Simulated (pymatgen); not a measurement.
# K₂Se₂O₇ seen with X-rays and with neutrons

K₂Se₂O₇ in the monoclinic space group C2/c; a = 12.829 Å, b = 7.541 Å, c = 7.490 Å and β = 93.4° (computed by DFT). Both patterns were computed from this one structure by kinematic theory, for Cu Kα radiation (1.5418 Å) and neutrons of 1.5402 Å (nuclear scattering alone). The axis Q = 4π sin θ/λ doesn’t depend on the wavelength, so lines of the same planes stand at the same place.

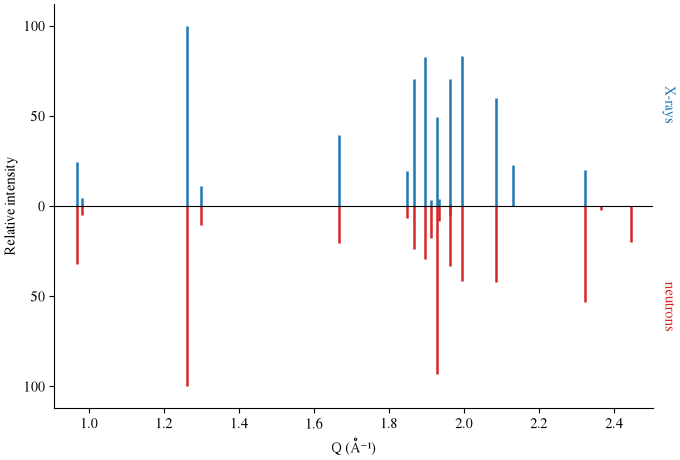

(111̄), at d = 4.980 Å, is the strongest line with both in the range shown. (311) goes from 50 % with X-rays to 93 % with neutrons. (202̄) goes from 83 % with X-rays to 30 % with neutrons. X-rays scatter from electrons, so Se with 34 of them outweighs O with 8, and the atoms' scattering falls off towards high Q. Neutrons scatter from nuclei, without such a fall-off, and with scattering lengths that have nothing to do with the number of electrons: 8.0 fm for Se, 3.7 fm for K and 5.8 fm for O. Both patterns are scaled to their strongest line in the range shown; lines under about 2 % are missing. Whether K₂Se₂O₇ takes this structure at room conditions isn't tested here.

What the underlying runs cost (pymatgen, K2Se2O7), all on 1 thread of Arm Neoverse V2, shared host:

| run | wall time |
| --- | --- |
| X-ray powder pattern | 1.3 s |
| neutron powder pattern | 1.3 s |
